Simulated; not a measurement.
# Relaxation around Sc on the Ti site in TiO₂

Sc on the Ti site in TiO₂, a crystal with space group I4₁/amd: charge state −2, in a supercell of 96 atoms whose total spin moment was set to 1 μB. The atoms were relaxed with r²SCAN.

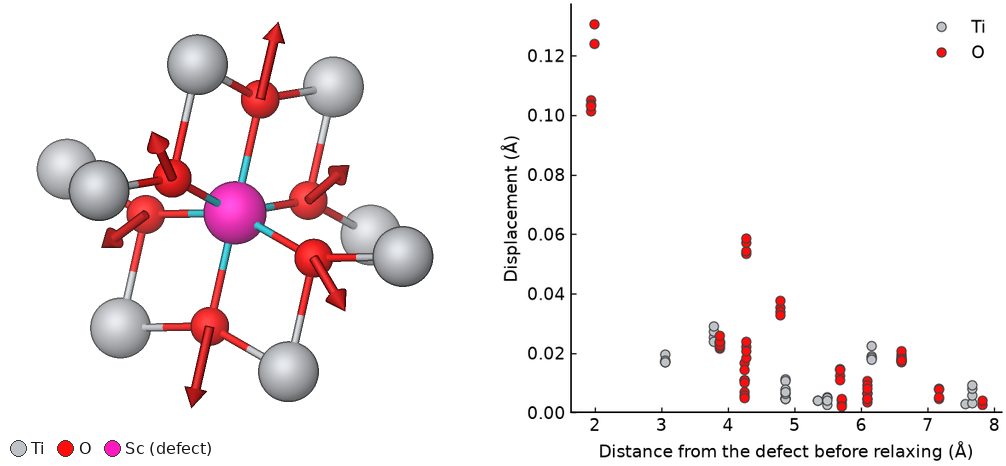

Left: the surroundings of the defect before relaxing, with arrows 11 times as long as the displacements. Right: how far each other atom moves.

The nearest neighbours of the Sc atom are six O. Their distance from it grows from 1.95 to 2.05 Å on average. The largest displacement of another atom is 0.13 Å; beyond 4.8 Å, half the shortest distance between a defect and its periodic image, no atom moves by more than 0.03 Å.

Run time: 17 min on 4 threads of Arm Neoverse V1, shared host (relaxation of atoms, r2SCAN, spin-polarised, ScTi31O64, 96 atoms, charge -2, k-mesh 1×1×1, cutoff 500 eV).
